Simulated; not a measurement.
# 1T-CdCl₂ monolayer: projected density of states

1T-CdCl₂ monolayer; a = 3.850 Å in the plane. A PBEsol calculation by the program (a plane-wave cutoff of 420 eV and 12 × 12 × 1 k-points). The curves are smoothed (Gaussian, σ = 0.1 eV). Zero is the top of the valence band. Much of the empty weight without a curve is what the projection leaves unassigned; the run counts them as Cd 5p, though other empty shells have a part in them.

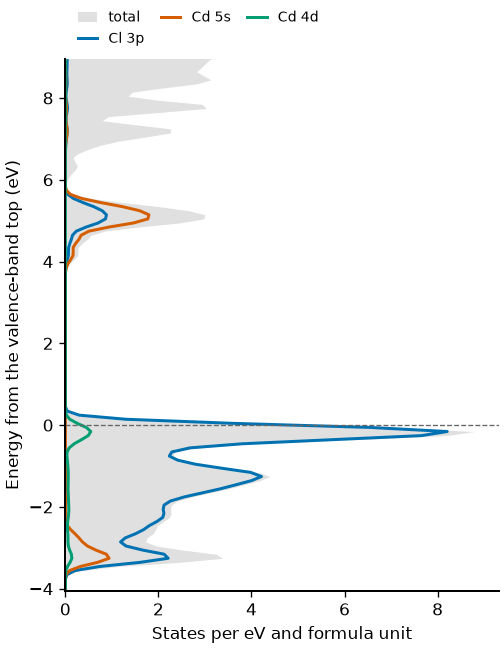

## Questions

1. Where in the plot is the highest peak of filled states, and what makes it?
2. Which shell makes up most of the top of the valence band?
3. What are the lowest empty states made of?
4. Read off the gap.

## Answers

1. Near −0.2 eV; nearly all Cl 3p (93 %).
2. Nearly all Cl 3p (94 %), counted over the uppermost 1 eV.
3. Mainly Cd 5s (60 %) with Cl 3p (29 %), counted over 1.5 eV from the edge.
4. About 4.0 eV.

PBEsol as a rule gives too small a gap.

Cost of the run (SCF, states at listed k-points and DOS, PBEsol, CdCl2, 3 atoms, k-mesh 12×12×1, cutoff 420 eV): 3.6 s of wall time on 4 threads of Arm Neoverse V2, shared host.
